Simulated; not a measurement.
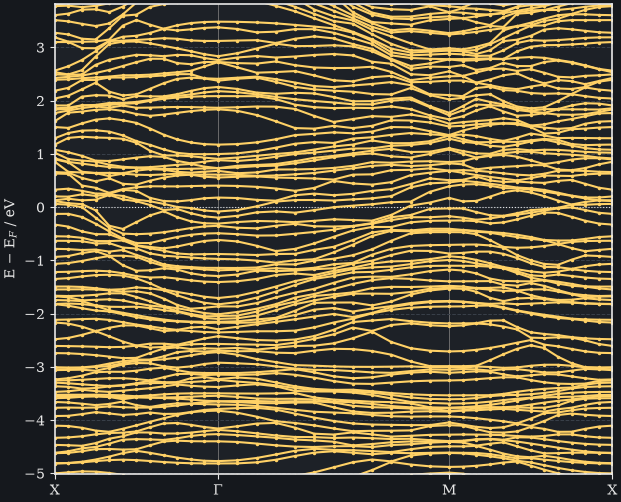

Band structure. Energies are counted from the Fermi level.

System: a (100) slab cut from Nb3Ir (Pm-3n), ended by Nb₂Ir above and Nb below, 16 atoms in the cell.

```
Nb Ir
1.0
     5.11296    0.00000    0.00000
     0.00000    5.11296    0.00000
     0.00000    0.00000   23.94768
Nb Ir
12 4
Direct
  0.00000 0.50000 0.31967
  0.24725 0.00000 0.36843
  0.75275 0.00000 0.36843
  0.00000 0.50000 0.42143
  0.50000 0.24903 0.47310
  0.50000 0.75097 0.47310
  0.00000 0.50000 0.52926
  0.25053 0.00000 0.57810
  0.74947 0.00000 0.57810
  0.00000 0.50000 0.64370
  0.50000 0.24544 0.68168
  0.50000 0.75456 0.68168
  0.50000 0.50000 0.36672
  0.00000 0.00000 0.47319
  0.50000 0.50000 0.58011
  0.00000 0.00000 0.67681
```

Method: DFT PBEsol, scalar-relativistic, plane waves, PAW, no spin polarisation, 7×7×1 k mesh, Gaussian smearing of 0.1 eV.

### Is there a gap at the Fermi level?

A metal: bands cross the Fermi level along this path.

### Which levels at X lie nearest to the Fermi level?

At X the nearest levels lie 0.13 eV below and 0.06 eV above the Fermi level.

### On which lines of the path do bands cross the Fermi level?

Bands cross the Fermi level on every line of the path.

Spin-orbit coupling is left out, which matters for Ir.

Time and hardware: the PBEsol single point behind this (16 atoms in its input) took 5.3 min on 4 threads of Arm Neoverse V1, with a peak memory of 3.7 GiB. The command was `dft run input.yaml --threads 4 --pin off --max-ram 10240MiB --backend cpu --events-out ev --progress --plain --runs-dir out`. The host was shared, and the program was a development build.
